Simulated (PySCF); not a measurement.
Property calculation, with input and output: C2H8B2 (part 1 of 2)

The run: property calculation of C2H8B2. Method and program: VV10/def2-TZVP, RKS, sfX2C (PySCF 2.14.0).

The geometry comes from this level: PBE0-D4/def2-TZVP.

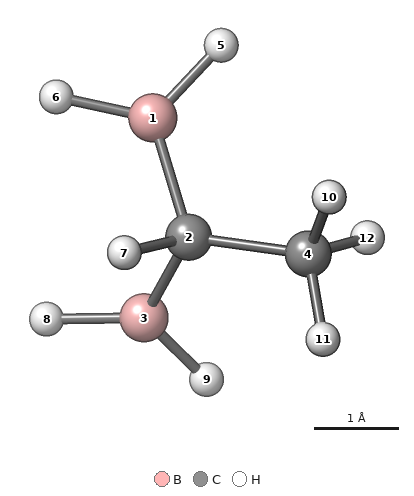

The structure as given in the input (ball-and-stick view, seen at a tilt; atoms are numbered from 1 in the order of the input). Bond lengths as drawn: B–C 1.55 Å, B–H 1.20 Å, C–C 1.52 Å and C–H 1.09 to 1.11 Å.

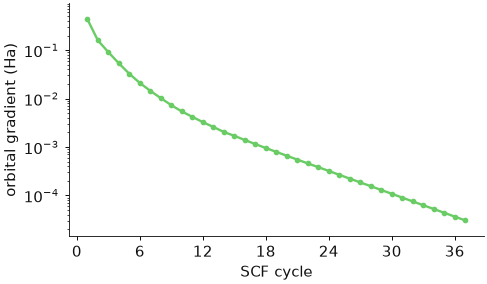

Convergence of the self-consistent field: orbital gradient against the SCF cycle. The residual falls at every step.

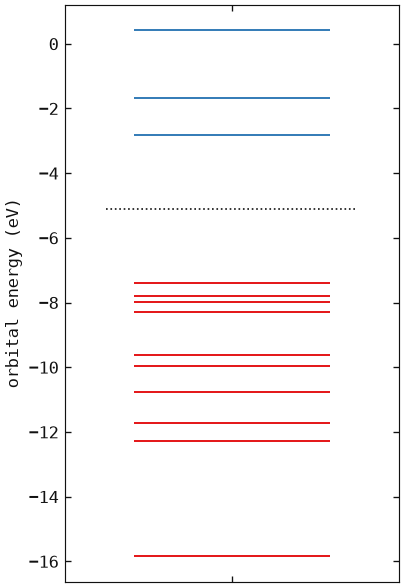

Orbital energies near the frontier; the dotted line parts filled from empty levels, and levels within 0.02 eV of each other stand side by side. Highest filled −7.40 eV, lowest empty −2.83 eV, 4.57 eV apart.

The input and output of the run follow.

### Input file (input.py)
```python
import numpy
from pyscf import gto, scf, dft, lo

mol = gto.M(
    atom='''
B   -1.092200   1.030000  -0.223800
C    0.185900   0.219000   0.105200
B   -0.098200  -0.526600   1.433000
C    0.845000  -0.561800  -1.023800
H   -1.654400   0.882500  -1.272500
H   -1.532900   1.811500   0.567900
H    0.817200   1.045200   0.502600
H   -0.428000   0.081700   2.409300
H    0.006700  -1.719300   1.496700
H    1.069800   0.073300  -1.884000
H    1.777200  -1.034300  -0.705000
H    0.180900  -1.356300  -1.371600
''',
    max_memory=1860,
    verbose=4,
    basis='def2-tzvp',
)

mf = dft.RKS(mol)
mf.xc = 'vv10'
mf = mf.x2c()
mf = mf.density_fit(auxbasis='cc-pvqz-jkfit')
mf.level_shift = 1.0
mf.nlcgrids.level = 1
mf.kernel()

e_final = mf.e_tot
print('Final energy', e_final)
mf.analyze()
quad = mf.quad_moment()
occ = mf.mo_coeff[:, mf.mo_occ > 0]
iaos = lo.vec_lowdin(lo.iao.iao(mol, occ), mf.get_ovlp())
c = iaos.T @ mf.get_ovlp() @ occ
pop_iao, q_iao = scf.hf.mulliken_pop(lo.iao.reference_mol(mol), (c * mf.mo_occ[mf.mo_occ > 0]) @ c.T, numpy.eye(c.shape[0]), verbose=0)
print('IAO charges', numpy.round(q_iao, 4))
```

Run as:
```bash
OMP_NUM_THREADS=1 python input.py
```

### Log
```
PySCF version 2.14.0

[INPUT] num. atoms = 12
[INPUT] num. electrons = 30
[INPUT] charge = 0
[INPUT] spin (= nelec alpha-beta = 2S) = 0
[INPUT] symmetry False subgroup None
[INPUT] Mole.unit = angstrom
[INPUT] Symbol           X                Y                Z      unit          X                Y                Z       unit  Magmom
[INPUT]  1 B     -1.092200000000   1.030000000000  -0.223800000000 AA   -2.063958873250   1.946417908302  -0.422920706678 Bohr   0.0
[INPUT]  2 C      0.185900000000   0.219000000000   0.105200000000 AA    0.351300086557   0.413850021280   0.198799188304 Bohr   0.0
[INPUT]  3 B     -0.098200000000  -0.526600000000   1.433000000000 AA   -0.185571105432  -0.995129777196   2.707977536502 Bohr   0.0
[INPUT]  4 C      0.845000000000  -0.561800000000  -1.023800000000 AA    1.596818575257  -1.061648136781  -1.934701606330 Bohr   0.0
[INPUT]  5 H     -1.654400000000   0.882500000000  -1.272500000000 AA   -3.126362900480   1.667683304929  -2.404676493509 Bohr   0.0
[INPUT]  6 H     -1.532900000000   1.811500000000   0.567900000000 AA   -2.896761176346   3.423238874650   1.073175466140 Bohr   0.0
[INPUT]  7 H      0.817200000000   1.045200000000   0.502600000000 AA    1.544284188995   1.975141745395   0.949776350206 Bohr   0.0
[INPUT]  8 H     -0.428000000000   0.081700000000   2.409300000000 AA   -0.808802781314   0.154390624377   4.552917151915 Bohr   0.0
[INPUT]  9 H      0.006700000000  -1.719300000000   1.496700000000 AA    0.012661165035  -3.249006125965   2.828353090637 Bohr   0.0
[INPUT] 10 H      1.069800000000   0.073300000000  -1.884000000000 AA    2.021629008060   0.138516924931  -3.560244018681 Bohr   0.0
[INPUT] 11 H      1.777200000000  -1.034300000000  -0.705000000000 AA    3.358421268577  -1.954543730638  -1.332256917818 Bohr   0.0
[INPUT] 12 H      0.180900000000  -1.356300000000  -1.371600000000 AA    0.341851455934  -2.563035542748  -2.591948352453 Bohr   0.0

nuclear repulsion = 102.035315673661
number of shells = 76
number of NR pGTOs = 248
number of NR cGTOs = 172
basis = def2-tzvp
ecp = {}

******** <class 'pyscf.df.df_jk.DFsfX2C1eRKS'> ********
method = DFsfX2C1eRKS
initial guess = minao
damping factor = 0
level_shift factor = 1.0
DIIS = <class 'pyscf.scf.diis.CDIIS'>
diis_start_cycle = 1
diis_space = 8
diis_damp = 0
SCF conv_tol = 1e-09
SCF conv_tol_grad = None
SCF max_cycles = 50
direct_scf = False
XC library pyscf.dft.libxc version 7.0.0
    S. Lehtola, C. Steigemann, M. J.T. Oliveira, and M. A.L. Marques.,  SoftwareX 7, 1–5 (2018)
XC functionals = vv10
radial grids:
    Treutler-Ahlrichs [JCP 102, 346 (1995); DOI:10.1063/1.469408] (M4) radial grids

becke partition: Becke, JCP 88, 2547 (1988); DOI:10.1063/1.454033
pruning grids: <function nwchem_prune>
grids dens level: 3
symmetrized grids: False
atomic radii adjust function: <function treutler_atomic_radii_adjust>
** Following is NLC and NLC Grids **
NLC functional = vv10
radial grids:
    Treutler-Ahlrichs [JCP 102, 346 (1995); DOI:10.1063/1.469408] (M4) radial grids

becke partition: Becke, JCP 88, 2547 (1988); DOI:10.1063/1.454033
pruning grids: <function nwchem_prune>
grids dens level: 1
symmetrized grids: False
atomic radii adjust function: <function treutler_atomic_radii_adjust>
small_rho_cutoff = 0

******** <class 'pyscf.x2c.sfx2c1e.SpinFreeX2CHelper'> ********
approx = 1e
xuncontract = 1
Set gradient conv threshold to 3.16228e-05
Initial guess from minao.
tot grids = 134792
tot grids = 40496
init E= -130.853520515475
  HOMO = 0.28200107911527  LUMO = 0.675725476961547  gap/eV = 10.71379
cycle= 1 E= -130.89830296918  delta_E= -0.0448  |g|= 0.435  |ddm|= 2.21
  HOMO = -0.302732126788525  LUMO = 0.853008449785222  gap/eV = 31.44930
cycle= 2 E= -130.957278815413  delta_E= -0.059  |g|= 0.159  |ddm|= 0.282
  HOMO = -0.275903564198616  LUMO = 0.892107887976021  gap/eV = 31.78321
cycle= 3 E= -130.967098712212  delta_E= -0.00982  |g|= 0.0908  |ddm|= 0.153
  HOMO = -0.270328736422958  LUMO = 0.895583855936973  gap/eV = 31.72610
cycle= 4 E= -130.970572471176  delta_E= -0.00347  |g|= 0.0534  |ddm|= 0.09
  HOMO = -0.273857192603756  LUMO = 0.893571788746637  gap/eV = 31.76736
cycle= 5 E= -130.97190753535  delta_E= -0.00134  |g|= 0.0324  |ddm|= 0.0611
  HOMO = -0.271599029604587  LUMO = 0.895645253531455  gap/eV = 31.76233
cycle= 6 E= -130.97242614437  delta_E= -0.000519  |g|= 0.021  |ddm|= 0.0431
  HOMO = -0.271651411460899  LUMO = 0.895925877190386  gap/eV = 31.77140
cycle= 7 E= -130.972651089845  delta_E= -0.000225  |g|= 0.0144  |ddm|= 0.0309
  HOMO = -0.271562629910136  LUMO = 0.895922474636659  gap/eV = 31.76889
cycle= 8 E= -130.972759772227  delta_E= -0.000109  |g|= 0.0102  |ddm|= 0.022
  HOMO = -0.271867727096833  LUMO = 0.895832988277874  gap/eV = 31.77475
cycle= 9 E= -130.972815819313  delta_E= -5.6e-05  |g|= 0.00729  |ddm|= 0.0155
  HOMO = -0.271756498732489  LUMO = 0.895916168903081  gap/eV = 31.77399
cycle= 10 E= -130.972845738713  delta_E= -2.99e-05  |g|= 0.00541  |ddm|= 0.0108
  HOMO = -0.271730718460852  LUMO = 0.895988739063508  gap/eV = 31.77526
cycle= 11 E= -130.972862491859  delta_E= -1.68e-05  |g|= 0.00419  |ddm|= 0.00769
  HOMO = -0.271760294228912  LUMO = 0.895971158523835  gap/eV = 31.77559
cycle= 12 E= -130.972872625829  delta_E= -1.01e-05  |g|= 0.00326  |ddm|= 0.0055
  HOMO = -0.271832649763738  LUMO = 0.895927132913759  gap/eV = 31.77636
cycle= 13 E= -130.97287889185  delta_E= -6.27e-06  |g|= 0.00259  |ddm|= 0.00392
  HOMO = -0.271778527473951  LUMO = 0.89597697906385  gap/eV = 31.77625
cycle= 14 E= -130.972882872537  delta_E= -3.98e-06  |g|= 0.00204  |ddm|= 0.00283
  HOMO = -0.27180978518019  LUMO = 0.895974486203617  gap/eV = 31.77703
cycle= 15 E= -130.972885360462  delta_E= -2.49e-06  |g|= 0.0017  |ddm|= 0.00208
  HOMO = -0.271815185052026  LUMO = 0.895963276026315  gap/eV = 31.77687
cycle= 16 E= -130.972887042686  delta_E= -1.68e-06  |g|= 0.00139  |ddm|= 0.00155
  HOMO = -0.271832502615794  LUMO = 0.89595793819786  gap/eV = 31.77720
cycle= 17 E= -130.972888153016  delta_E= -1.11e-06  |g|= 0.00115  |ddm|= 0.00116
  HOMO = -0.271824943502657  LUMO = 0.895962747530984  gap/eV = 31.77712
cycle= 18 E= -130.972888903725  delta_E= -7.51e-07  |g|= 0.000948  |ddm|= 0.00088
  HOMO = -0.271831320707388  LUMO = 0.895961826527124  gap/eV = 31.77727
cycle= 19 E= -130.97288940616  delta_E= -5.02e-07  |g|= 0.000793  |ddm|= 0.000676
  HOMO = -0.271832785946239  LUMO = 0.895959848750042  gap/eV = 31.77726
cycle= 20 E= -130.972889750487  delta_E= -3.44e-07  |g|= 0.000657  |ddm|= 0.000527
  HOMO = -0.271835696596196  LUMO = 0.895958630798912  gap/eV = 31.77730
cycle= 21 E= -130.972889984448  delta_E= -2.34e-07  |g|= 0.000549  |ddm|= 0.000414
  HOMO = -0.271834776049336  LUMO = 0.895959759726164  gap/eV = 31.77731
cycle= 22 E= -130.972890145328  delta_E= -1.61e-07  |g|= 0.000457  |ddm|= 0.000329
  HOMO = -0.271836750730962  LUMO = 0.895958691471151  gap/eV = 31.77733
cycle= 23 E= -130.972890255148  delta_E= -1.1e-07  |g|= 0.000383  |ddm|= 0.000263
  HOMO = -0.27183668333069  LUMO = 0.895958510354934  gap/eV = 31.77733
cycle= 24 E= -130.97289033095  delta_E= -7.58e-08  |g|= 0.000319  |ddm|= 0.000212
  HOMO = -0.271837532207529  LUMO = 0.895958103556254  gap/eV = 31.77734
cycle= 25 E= -130.972890383197  delta_E= -5.22e-08  |g|= 0.000266  |ddm|= 0.000172
  HOMO = -0.271837014746838  LUMO = 0.895958419291212  gap/eV = 31.77733
cycle= 26 E= -130.972890419243  delta_E= -3.6e-08  |g|= 0.000222  |ddm|= 0.000141
  HOMO = -0.271837597976857  LUMO = 0.895958193804912  gap/eV = 31.77734
cycle= 27 E= -130.972890444048  delta_E= -2.48e-08  |g|= 0.000185  |ddm|= 0.000115
  HOMO = -0.271837943705192  LUMO = 0.895957880855363  gap/eV = 31.77734
cycle= 28 E= -130.972890461194  delta_E= -1.71e-08  |g|= 0.000155  |ddm|= 9.47e-05
  HOMO = -0.271837882193148  LUMO = 0.895957946488675  gap/eV = 31.77734
cycle= 29 E= -130.972890473049  delta_E= -1.19e-08  |g|= 0.000129  |ddm|= 7.81e-05
  HOMO = -0.271837798135803  LUMO = 0.895958059740192  gap/eV = 31.77734
cycle= 30 E= -130.97289048125  delta_E= -8.2e-09  |g|= 0.000108  |ddm|= 6.45e-05
  HOMO = -0.271837872525708  LUMO = 0.895958002922413  gap/eV = 31.77734
cycle= 31 E= -130.972890486928  delta_E= -5.68e-09  |g|= 8.99e-05  |ddm|= 5.34e-05
  HOMO = -0.27183789368744  LUMO = 0.895957978161672  gap/eV = 31.77734
cycle= 32 E= -130.972890490861  delta_E= -3.93e-09  |g|= 7.5e-05  |ddm|= 4.43e-05
  HOMO = -0.271837892853776  LUMO = 0.895957985967229  gap/eV = 31.77734
cycle= 33 E= -130.972890493586  delta_E= -2.73e-09  |g|= 6.26e-05  |ddm|= 3.67e-05
  HOMO = -0.271837909701262  LUMO = 0.895957976521707  gap/eV = 31.77734
cycle= 34 E= -130.972890495474  delta_E= -1.89e-09  |g|= 5.23e-05  |ddm|= 3.05e-05
  HOMO = -0.271837865885479  LUMO = 0.895958011056276  gap/eV = 31.77734
cycle= 35 E= -130.972890496785  delta_E= -1.31e-09  |g|= 4.37e-05  |ddm|= 2.53e-05
  HOMO = -0.271837866402445  LUMO = 0.895958009832924  gap/eV = 31.77734
cycle= 36 E= -130.972890497695  delta_E= -9.1e-10  |g|= 3.64e-05  |ddm|= 2.11e-05
  HOMO = -0.27183788066707  LUMO = 0.895958003434899  gap/eV = 31.77734
cycle= 37 E= -130.972890498326  delta_E= -6.31e-10  |g|= 3.04e-05  |ddm|= 1.75e-05
  HOMO = -0.271835478978251  LUMO = -0.10404210610006  gap/eV = 4.56589
Extra cycle  E= -130.972890499252  delta_E= -9.26e-10  |g|= 4.24e-05  |ddm|= 0.000101
converged SCF energy = -130.972890499252
Final energy -130.97289049925195
**** SCF Summaries ****
Total Energy =                        -130.972890499251946
Nuclear Repulsion Energy =             102.035315673661216
One-electron Energy =                 -375.250561599693469
Two-electron Energy =                  142.242355426780307
Two-electron Coulomb Energy =          164.446681301729910
DFT Exchange-Correlation Energy =      -22.204325874949596
HOMO-LUMO gap [eV] =                     4.565890240986255
**** MO energy ****
MO #1   energy= -9.91618456610617  occ= 2
MO #2   energy= -9.91316616064617  occ= 2
MO #3   energy= -6.54401284250897  occ= 2
MO #4   energy= -6.54400086227954  occ= 2
MO #5   energy= -0.698544176665681 occ= 2
MO #6   energy= -0.582061642727407 occ= 2
MO #7   energy= -0.451679899221879 occ= 2
MO #8   energy= -0.431116271627657 occ= 2
MO #9   energy= -0.395780201090826 occ= 2
MO #10  energy= -0.365881311090671 occ= 2
MO #11  energy= -0.353102823365916 occ= 2
MO #12  energy= -0.305143731787744 occ= 2
MO #13  energy= -0.293778208813328 occ= 2
MO #14  energy= -0.286729476846386 occ= 2
MO #15  energy= -0.271835478978251 occ= 2
MO #16  energy= -0.10404210610006  occ= 0
MO #17  energy= -0.0613997599388938 occ= 0
MO #18  energy= 0.015088317307125  occ= 0
MO #19  energy= 0.0450437555277823 occ= 0
MO #20  energy= 0.0696458553504863 occ= 0
MO #21  energy= 0.079834271830711  occ= 0
MO #22  energy= 0.0834453990963752 occ= 0
MO #23  energy= 0.0856129898497686 occ= 0
MO #24  energy= 0.0913298715316975 occ= 0
MO #25  energy= 0.101526695504304  occ= 0
MO #26  energy= 0.107979431145952  occ= 0
MO #27  energy= 0.117169269412676  occ= 0
MO #28  energy= 0.132512687585947  occ= 0
MO #29  energy= 0.160897828430892  occ= 0
MO #30  energy= 0.167139697513626  occ= 0
MO #31  energy= 0.173480983991786  occ= 0
MO #32  energy= 0.175097726477512  occ= 0
MO #33  energy= 0.182099480461661  occ= 0
MO #34  energy= 0.208266352144567  occ= 0
MO #35  energy= 0.22837516531111   occ= 0
MO #36  energy= 0.234653396084103  occ= 0
MO #37  energy= 0.24315581391594   occ= 0
MO #38  energy= 0.296285491569327  occ= 0
MO #39  energy= 0.314989409573573  occ= 0
```

The PySCF run behind this (12 atoms in its input) took 14 min of wall time on one thread of AMD EPYC (Zen 3). The host was shared with other jobs.
